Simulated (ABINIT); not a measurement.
# Phonon calculation of CaPd (part 1 of 2)

System: CaPd (Pm-3m, 2 atoms in the cell).
Method: Kohn-Sham DFT of a periodic cell, PBEsol, unnamed-code PAW PBE default generated set, frozen core, no spin polarisation (ABINIT 10.8.3).

The structure derives from a Materials Project entry. The geometry was changed: volume scaled by 0.96.

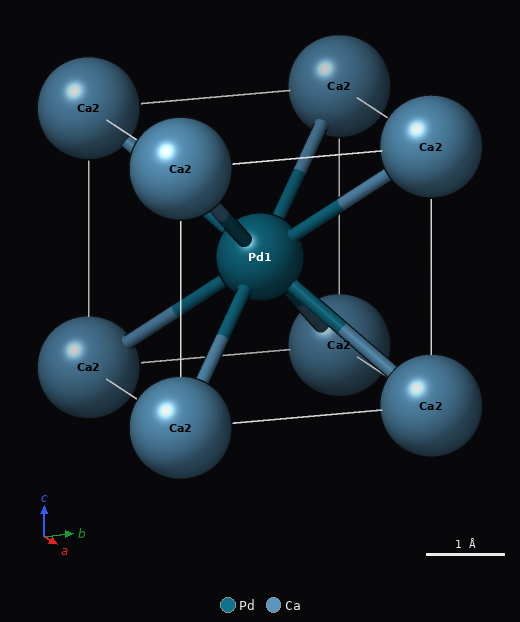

*The input geometry (ball-and-stick view of the cell of the calculation, seen slightly off an axis; atoms are numbered from 1 in the order of the input). An atom can appear more than once, as a periodic image.*

Near neighbours in the periodic cell (some may lie outside the picture): Pd has 8 Ca at 2.99 Å; Ca has 8 Pd at 2.99 Å.

### Input
```
# Datasets
ndtset 2

# Pseudopotentials
pp_dirpath "./"
pseudos "Pd.GGA_PBE-dft.xml, Ca.GGA_PBE-dft.xml"

# Structure
acell 3*1.0 Angstrom
rprim
     3.4583055438     0.0000000000     0.0000000000
     0.0000000000     3.4583055438     0.0000000000
     0.0000000000     0.0000000000     3.4583055438
ntypat 2
znucl 46 20
natom 2
typat 1 2
chkprim 0
chksymtnons 0
tolsym 1.0e-6
xred
            1/2            1/2            1/2
            0.0            0.0            0.0

# Plane-wave basis
ecut 15.4
pawecutdg 30.8
pawxcdev 0

# k points
ngkpt 10 10 10
nshiftk 1
shiftk 0.0 0.0 0.0

# Exchange and correlation
ixc -116133

# Bands and occupations
nband 22
occopt 6
tsmear 0.136 eV

# SCF cycle
nstep 80
npulayit 12

# Output
prteig 0
prtebands 0
prtwf 0
prtden 0
prtpot 0

# Dataset 1: ground state
kptopt1 1
tolvrs1 1.0e-11
prtwf1 1
tolwfr1 1.0e-14
nbdbuf1 4
nline1 6

# Dataset 2: response at q = 0 to atomic displacements
rfphon2 1
rfatpol2 1 2
rfdir2 1 1 1
getwfk2 1
kptopt2 2
nqpt2 1
qpt2 0.0 0.0 0.0
tolvrs2 1.0e-11
```

### File mrgddb.in
```
merged_DDB
CaPd
2
runo_DS1_DDB
runo_DS2_DDB
```

### File anaddb.abi
```
ddb_filepath "merged_DDB"
output_file "anaddb.abo"
outdata_prefix "ana"
asr 1
chneut 0
dipdip 0
dieflag 0
enunit 0
eivec 1
nph1l 1
qph1l 0.0 0.0 0.0 1.0
```

Run on 1 thread of Arm Neoverse V1, 112 GiB of memory available, shared host.

Run as:
```bash
abinit run.abi > log 2>&1
mrgddb < mrgddb.in > mrgddb.log 2>&1
anaddb anaddb.abi > anaddb.log 2>&1
```

### The program's output
```
.Version 10.8.3 of ABINIT
 DATASET    1 : space group Pm -3 m (#221); Bravais cP (primitive cubic)
================================================================================
 Values of the parameters that define the memory need for DATASET  1.
     intxc =       0    ionmov =       0      iscf =      17    lmnmax =      25
     lnmax =       7     mgfft =      24  mpssoang =       4    mqgrid =    3001
     natom =       2  nloc_mem =       2    nspden =       1   nspinor =       1
    nsppol =       1      nsym =      48    n1xccc =       1    ntypat =       2
    occopt =       6   xclevel =       2
       mpw =         816          nfft =       13824          nkpt =          56
 PAW method is used; the additional fine FFT grid is defined by:
   mgfftf=        36    nfftf =     46656
================================================================================
================================================================================

 DATASET    2 : space group Pm -3 m (#221); Bravais cP (primitive cubic)
================================================================================
 Values of the parameters that define the memory need for DATASET  2 (RF).
     intxc =       0      iscf =       7    lmnmax =      25     lnmax =       7
     mgfft =      24  mpssoang =       4    mqgrid =    3001     natom =       2
  nloc_mem =       2    nspden =       1   nspinor =       1    nsppol =       1
      nsym =      48    n1xccc =       1    ntypat =       2    occopt =       6
   xclevel =       2
      nfft =       13824          nkpt =         504
================================================================================
================================================================================

--------------------------------------------------------------------------------
------------- Echo of variables that govern the present computation ------------
--------------------------------------------------------------------------------
 -outvars: echo values of preprocessed input variables --------
            acell      1.8897261259E+00  1.8897261259E+00  1.8897261259E+00 Bohr
              amu      1.06420000E+02  4.00780000E+01
          chkprim           0
      chksymtnons           0
             ecut      1.54000000E+01 Hartree
           getwfk1          0
           getwfk2          1
             iscf1         17
             iscf2          7
                       outvar_i_n : Printing only first  50 k-points.
              ixc     -116133
           jdtset        1    2
                       outvar_i_n : Printing only first  50 k-points.
           kptopt1          1
           kptopt2          2
         kptrlatt       10    0    0      0   10    0      0    0   10
          kptrlen      6.53525034E+01
            natom           2
            nband1         22
            nband2         22
           nbdbuf1          4
           nbdbuf2          2
           ndtset           2
            ngfft          24      24      24
          ngfftdg          36      36      36
             nkpt1         56
             nkpt2        504
            nline1          6
            nline2          4
         npulayit          12
             nqpt1          0
             nqpt2          1
            nstep          80
             nsym          48
           ntypat           2
                       prtocc : prtvol=0, do not print more k-points.
                       prtocc : prtvol=0, do not print more k-points.
           occopt           6
        optdriver1          0
        optdriver2          1
        pawecutdg      3.08000000E+01 Hartree
         pawxcdev           0
           prtden           0
        prtebands           0
           prteig           0
            prtwf1          1
            prtwf2          0
           rfphon1          0
           rfphon2          1
            rprim      3.4583055438E+00  0.0000000000E+00  0.0000000000E+00
                       0.0000000000E+00  3.4583055438E+00  0.0000000000E+00
                       0.0000000000E+00  0.0000000000E+00  3.4583055438E+00
          spgroup         221
           tolsym      1.00000000E-06
           tolvrs      1.00000000E-11
           tolwfr1     1.00000000E-14
           tolwfr2     0.00000000E+00
           tsmear      4.99790782E-03 Hartree
            typat      1  2
           useylm           1
                       outvars : Printing only first  50 k-points.
           xangst      1.7291527719E+00  1.7291527719E+00  1.7291527719E+00
                       0.0000000000E+00  0.0000000000E+00  0.0000000000E+00
            xcart      3.2676251687E+00  3.2676251687E+00  3.2676251687E+00
                       0.0000000000E+00  0.0000000000E+00  0.0000000000E+00
             xred      5.0000000000E-01  5.0000000000E-01  5.0000000000E-01
                       0.0000000000E+00  0.0000000000E+00  0.0000000000E+00
            znucl       46.00000   20.00000

================================================================================

 chkinp: Checking input parameters for consistency, jdtset=   1.

 chkinp: Checking input parameters for consistency, jdtset=   2.

================================================================================
== DATASET  1 ==================================================================

--- !DatasetInfo
iteration_state: {dtset: 1, }
dimensions: {natom: 2, nkpt: 56, mband: 22, nsppol: 1, nspinor: 1, nspden: 1, mpw: 816, }
cutoff_energies: {ecut:  15.4, pawecutdg:  30.8, }
electrons: {nelect:   2.80000000E+01, charge:   0.00000000E+00, occopt:   6.00000000E+00, tsmear:   4.99790782E-03, }
meta: {optdriver: 0, ionmov: 0, optcell: 0, iscf: 17, paral_kgb: 0, }
...

 Real(R)+Recip(G) space primitive vectors, cartesian coordinates (Bohr,Bohr^-1):
 R(1)=  6.5352503  0.0000000  0.0000000  G(1)=  0.1530163  0.0000000  0.0000000
 R(2)=  0.0000000  6.5352503  0.0000000  G(2)=  0.0000000  0.1530163  0.0000000
 R(3)=  0.0000000  0.0000000  6.5352503  G(3)=  0.0000000  0.0000000  0.1530163
 Unit cell volume ucvol=  2.7911725E+02 bohr^3
 Angles (23,13,12)=  9.00000000E+01  9.00000000E+01  9.00000000E+01 degrees

 Coarse grid specifications (used for wave-functions):

 getcut: wavevector=  0.0000  0.0000  0.0000  ngfft=  24  24  24
         ecut(hartree)=     15.400   => boxcut(ratio)=   2.07885

 Fine grid specifications (used for densities):

 getcut: wavevector=  0.0000  0.0000  0.0000  ngfft=  36  36  36
         ecut(hartree)=     30.800   => boxcut(ratio)=   2.20496

 getcut : COMMENT -
  Note that boxcut > 2.2 ; recall that boxcut=Gcut(box)/Gcut(sphere) = 2
  is sufficient for exact treatment of convolution.
  Such a large boxcut is a waste : you could raise ecut
  e.g. ecut=   37.436075 Hartrees makes boxcut=2

--- Pseudopotential description ------------------------------------------------
- pspini: atom type   1  psp file is ./Pd.GGA_PBE-dft.xml
 Pseudopotential format is: paw10
 basis_size (lnmax)=  7 (lmn_size= 25), orbitals=   0   0   1   1   2   2   3
 Spheres core radius: rc_sph= 2.63805767
 Shapefunction is NUMERIC type: directly read from atomic data file
 Radius for shape functions =  2.63805767
 Compensation charge density is not taken into account in XC energy/potential

- pspini: atom type   2  psp file is ./Ca.GGA_PBE-dft.xml
 Pseudopotential format is: paw10
 basis_size (lnmax)=  7 (lmn_size= 19), orbitals=   0   0   0   1   1   2   2
 Spheres core radius: rc_sph= 2.63805767
 Shapefunction is NUMERIC type: directly read from atomic data file
 Radius for shape functions =  2.63805767
 Compensation charge density is not taken into account in XC energy/potential

   1.73440019E+03                                ecore*ucvol(ha*bohr**3)
--------------------------------------------------------------------------------

================================================================================

--- !BeginCycle
iteration_state: {dtset: 1, }
solver: {iscf: 17, nstep: 80, nline: 6, wfoptalg: 10, }
tolerances: {tolwfr: 1.00E-14, tolvrs: 1.00E-11, }
...

     iter   Etot(hartree)      deltaE(h)  residm     nres2
 ETOT  1  -165.12849180983    -1.651E+02 2.833E+00 6.107E+01
 ETOT  2  -166.24380087311    -1.115E+00 1.031E-03 9.317E+01
 ETOT  3  -165.86853636442     3.753E-01 7.859E-03 1.361E+01
 ETOT  4  -165.81116655768     5.737E-02 3.431E-03 3.337E-01
 ETOT  5  -165.80969138879     1.475E-03 1.405E-04 3.720E-02
 ETOT  6  -165.80948101279     2.104E-04 2.108E-05 2.521E-03
 ETOT  7  -165.80948363993    -2.627E-06 1.643E-06 2.273E-03
 ETOT  8  -165.80947464063     8.999E-06 7.453E-07 4.336E-05
 ETOT  9  -165.80947477889    -1.383E-07 6.501E-08 3.059E-05
 ETOT 10  -165.80947461068     1.682E-07 2.111E-08 3.915E-07
 ETOT 11  -165.80947461308    -2.402E-09 1.698E-10 1.813E-07
 ETOT 12  -165.80947461245     6.317E-10 3.962E-11 1.448E-08
 ETOT 13  -165.80947461239     6.071E-11 4.174E-12 1.324E-09
 ETOT 14  -165.80947461238     5.627E-12 9.178E-13 9.362E-11
 ETOT 15  -165.80947461238     7.390E-13 4.139E-14 1.128E-12
 ETOT 16  -165.80947461238    -1.847E-12 9.924E-15 5.426E-13

 At SCF step   16  max residual=  9.92E-15 < tolwfr=  1.00E-14 AND nres2   =  5.43E-13 < tolvrs=  1.00E-11 =>converged.

 Cartesian components of stress tensor (hartree/bohr^3)
  sigma(1 1)= -2.16094760E-05  sigma(3 2)=  0.00000000E+00
  sigma(2 2)= -2.16094760E-05  sigma(3 1)=  0.00000000E+00
  sigma(3 3)= -2.16094760E-05  sigma(2 1)=  0.00000000E+00

--- !ResultsGS
iteration_state: {dtset: 1, }
comment   : Summary of ground state results
lattice_vectors:
- [  6.5352503,   0.0000000,   0.0000000, ]
- [  0.0000000,   6.5352503,   0.0000000, ]
- [  0.0000000,   0.0000000,   6.5352503, ]
lattice_lengths: [   6.53525,    6.53525,    6.53525, ]
lattice_angles: [ 90.000,  90.000,  90.000, ] # degrees, (23, 13, 12)
lattice_volume:   2.7911725E+02
convergence: {deltae: -1.847E-12, res2:  5.426E-13, residm:  9.924E-15, diffor: null, }
etotal    :  -1.65809475E+02
entropy   :   0.00000000E+00
fermie    :   2.25486898E-01
cartesian_stress_tensor: # hartree/bohr^3
- [ -2.16094760E-05,   0.00000000E+00,   0.00000000E+00, ]
- [  0.00000000E+00,  -2.16094760E-05,   0.00000000E+00, ]
- [  0.00000000E+00,   0.00000000E+00,  -2.16094760E-05, ]
pressure_GPa:   6.3577E-01
xred      :
- [  5.0000E-01,   5.0000E-01,   5.0000E-01, Pd]
- [  0.0000E+00,   0.0000E+00,   0.0000E+00, Ca]
cartesian_forces: # hartree/bohr
- [ -0.00000000E+00,  -0.00000000E+00,  -0.00000000E+00, ]
- [ -0.00000000E+00,  -0.00000000E+00,  -0.00000000E+00, ]
force_length_stats: {min:   0.00000000E+00, max:   0.00000000E+00, mean:   0.00000000E+00, }
...

 Integrated electronic density in atomic spheres:
 ------------------------------------------------
 Atom  Sphere_radius  Integrated_density
    1        2.63806         17.21738963
    2        2.63806          8.58277418

================================================================================

 ----iterations are completed or convergence reached----

 Mean square residual over all n,k,spin=   37.931E-16; max=  99.236E-16
 reduced coordinates (array xred) for    2 atoms
       0.500000000000      0.500000000000      0.500000000000
       0.000000000000      0.000000000000      0.000000000000
 rms dE/dt=  0.0000E+00; max dE/dt=  0.0000E+00; dE/dt below (all hartree)
    1       0.000000000000      0.000000000000      0.000000000000
    2       0.000000000000      0.000000000000      0.000000000000

 cartesian coordinates (angstrom) at end:
    1      1.72915277190000     1.72915277190000     1.72915277190000
    2      0.00000000000000     0.00000000000000     0.00000000000000

 cartesian forces (hartree/bohr) at end:
    1     -0.00000000000000    -0.00000000000000    -0.00000000000000
    2     -0.00000000000000    -0.00000000000000    -0.00000000000000
 frms,max,avg= 0.0000000E+00 0.0000000E+00   0.000E+00  0.000E+00  0.000E+00 h/b

 cartesian forces (eV/Angstrom) at end:
    1     -0.00000000000000    -0.00000000000000    -0.00000000000000
    2     -0.00000000000000    -0.00000000000000    -0.00000000000000
 frms,max,avg= 0.0000000E+00 0.0000000E+00   0.000E+00  0.000E+00  0.000E+00 e/A
 length scales=  1.889726125908  1.889726125908  1.889726125908 bohr
              =  1.000000000000  1.000000000000  1.000000000000 angstroms
 Fermi (or HOMO) energy (hartree) =   0.22549   Average Vxc (hartree)=  -0.39556
 Eigenvalues (hartree) for nkpt=  56  k points:
 kpt#   1, nband= 22, wtk=  0.00100, kpt=  0.0000  0.0000  0.0000 (reduced coord)
  -2.85726   -1.59901   -1.59901   -1.59901   -1.24852   -0.55076   -0.55076   -0.55076
   0.03087    0.09899    0.09899    0.15235    0.15235    0.15235    0.34073    0.34073
   0.44719    0.44719    0.44719    0.51007    0.51007    0.51007
      occupation numbers for kpt#   1
   2.00000    2.00000    2.00000    2.00000    2.00000    2.00000    2.00000    2.00000
   2.00000    2.00000    2.00000    2.00000    2.00000    2.00000    0.00000    0.00000
   0.00000    0.00000    0.00000    0.00000    0.00000    0.00000
 prteigrs : prtvol=0 or 1, do not print more k-points.
```
